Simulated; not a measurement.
# Band structure of MoSe₂ by LDA, PBEsol and r²SCAN

A single layer of MoSe₂ with a hexagonal cell, 3.3 Å from its lowest to its highest nuclei, with a = 3.268 Å in the plane. The same cell and path were run with LDA, PBEsol and r²SCAN. Each set has its zero at its own valence-band top.

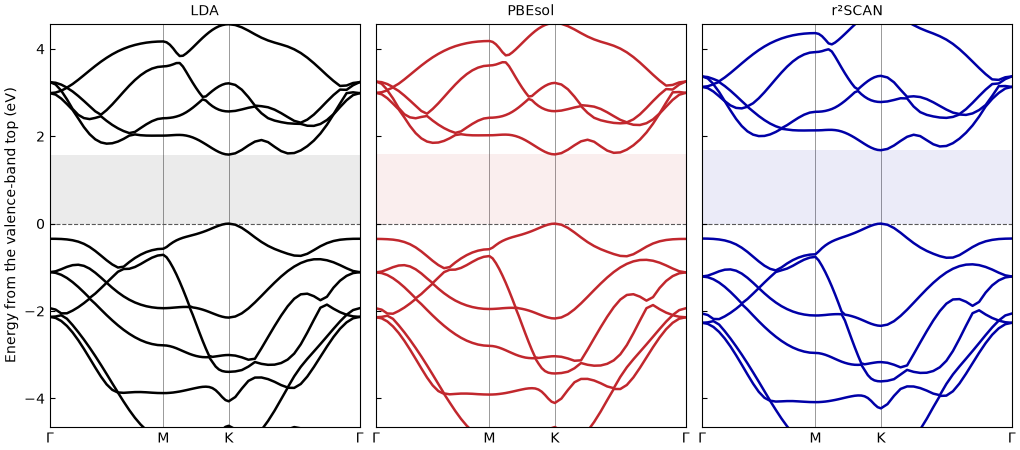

| functional | gap on the path (eV) | smallest vertical gap (eV) | valence top | conduction bottom |
| --- | --- | --- | --- | --- |
| LDA | 1.58 | 1.58 | K | K |
| PBEsol | 1.58 | 1.58 | K | K |
| r²SCAN | 1.68 | 1.68 | K | K |

r²SCAN gives the widest gap on this path, 1.68 eV, and LDA the narrowest, 1.58 eV: 0.10 eV apart. Both band edges stay at the same points. The run leaves out spin–orbit coupling, which splits some of these bands by up to a few tenths of an eV.

Values given without a source come from calculations.

Measured cost of the runs behind these results (SCF, optical response and bands, MoSe2, 3 atoms, k-mesh 9×9×1, dense mesh 21×21×1), all on 4 threads of Arm Neoverse V2, shared host:

| level | cutoff | wall time |
| --- | --- | --- |
| PBEsol | 420 eV | 38 s |
| LDA | 420 eV | 40 s |
| r2SCAN | 500 eV | 74 s |
